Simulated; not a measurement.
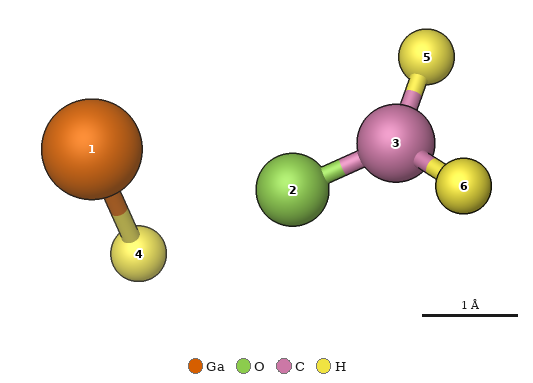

Figure 1. The input geometry (ball-and-stick view, seen at an oblique angle; atoms are numbered from 1 in the order of the input). Sticks mark near contacts. Bond lengths as drawn: C–H 1.10 Å, C–O 1.21 Å and Ga–H 1.68 Å.

# Single-point calculation of CH₃GaO

- system: CH₃GaO
- method: RHF-CCSD(T), frozen core/def2-TZVPP

The geometry comes from this level: PBE0-D4/def2-TZVP.

## Input
```yaml
crystal:
  periodic: [false, false, false]
  atoms:
    - {symbol: Ga, position_ang: [-1.412019, 0.140292, 1.925775]}
    - {symbol: O, position_ang: [-1.662043, -0.262928, -0.336235]}
    - {symbol: C, position_ang: [-1.503961, 0.221583, -1.429799]}
    - {symbol: H, position_ang: [-3.088333, 0.141337, 1.876902]}
    - {symbol: H, position_ang: [-1.368773, 1.306067, -1.570700]}
    - {symbol: H, position_ang: [-1.488432, -0.412201, -2.330615]}
basis:
  gaussian: {orbitals: def2-TZVPP}
correlation: {method: ccsd_t}
```

Launch command:
```bash
dft run in.yaml --threads 8 --pin off --events-out ev --progress --plain --max-ram 19148MiB
```

## Output
```
Functional definition: HF
  name "HF"
  cite "Fock, Z. Phys. 61, 126 (1930) doi:10.1007/BF01340294"
  parent pbe
  exchange = exact_x
  correlation = 0
945 factors; integrals over basis functions are off by at most 8.7e-4 eV
mean field evaluation 1: about -55446.8610 eV, gradient 3.0e1 eV
mean field evaluation 2: about -55446.9808 eV, gradient 3.0e1 eV
mean field evaluation 4: about -55449.0934 eV, gradient 3.1e0 eV
mean field evaluation 8: about -55449.1460 eV, gradient 2.6e-1 eV
mean field evaluation 16: about -55449.1465 eV, gradient 1.6e-6 eV
mean field -55449.14648648 eV, -2037.7185485967 hartree, gradient 1.6e-6 eV, S^2 0.000000; 0 other end points of the search recorded, 0 dependent functions left out; unrestricted orbitals would lower it
11 core orbitals not correlated: weight in the atoms' cores, before any rotation towards them, 1.000 or more for the frozen orbitals, at most 0.000 for the correlated occupied ones
reference -55449.14648648 eV, -2037.7185485967 hartree; 13, 13 occupied and 128, 128 virtual orbitals, 945 factors
second order -16.47809713 eV of doubles, -0.00000000 eV of singles
cycle   1  -16.20890647 eV  change    2.7e-1 eV  update   1.2e-1
cycle   2  -16.82815283 eV  change   -6.2e-1 eV  update   4.0e-2
cycle   3  -16.96187848 eV  change   -1.3e-1 eV  update   2.2e-2
cycle   4  -16.94165238 eV  change    2.0e-2 eV  update   5.9e-3
cycle   5  -16.94232993 eV  change   -6.8e-4 eV  update   3.6e-3
cycle   6  -16.94444056 eV  change   -2.1e-3 eV  update   1.4e-3
cycle   7  -16.94397918 eV  change    4.6e-4 eV  update   9.7e-4
cycle   8  -16.94383365 eV  change    1.5e-4 eV  update   3.8e-4
cycle   9  -16.94397075 eV  change   -1.4e-4 eV  update   1.5e-4
cycle  10  -16.94392290 eV  change    4.8e-5 eV  update   6.4e-5
cycle  11  -16.94391508 eV  change    7.8e-6 eV  update   2.5e-5
```

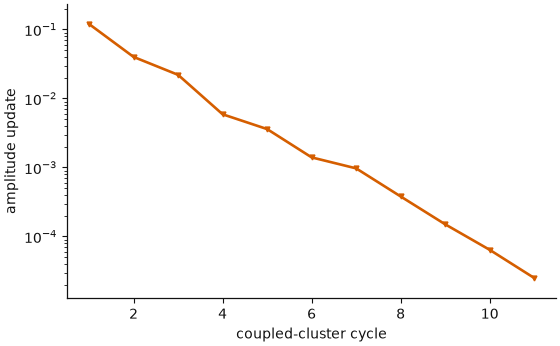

Figure 2. Convergence of the coupled-cluster equations: amplitude update against the coupled-cluster cycle. The residual falls at every step.

```
perturbative correction -0.70067475 eV, -0.0257493220 hartree
Total energy: -55466.79107630 eV, -2038.3669753127 hartree
```

## Results in brief

```json
{"quantity": "outcome", "value": "converged"}
{"quantity": "total energy", "value": "−55466.7911 eV"}
{"quantity": "mean-field energy", "value": "−55449.1465 eV"}
{"quantity": "CCSD correlation", "value": "−16.9439 eV"}
{"quantity": "(T) correction", "value": "−0.7007 eV"}
{"quantity": "T1 diagnostic", "value": "0.017"}
{"quantity": "SCF solution under orbital rotations", "value": "stable within restricted orbitals"}
{"quantity": "hardware", "value": "8 threads of Arm Neoverse V1, 23 GiB of memory available, shared host"}
{"quantity": "wall time", "value": "8.5 s (CPU time 61 s)"}
{"quantity": "peak memory", "value": "1.1 GiB"}
```
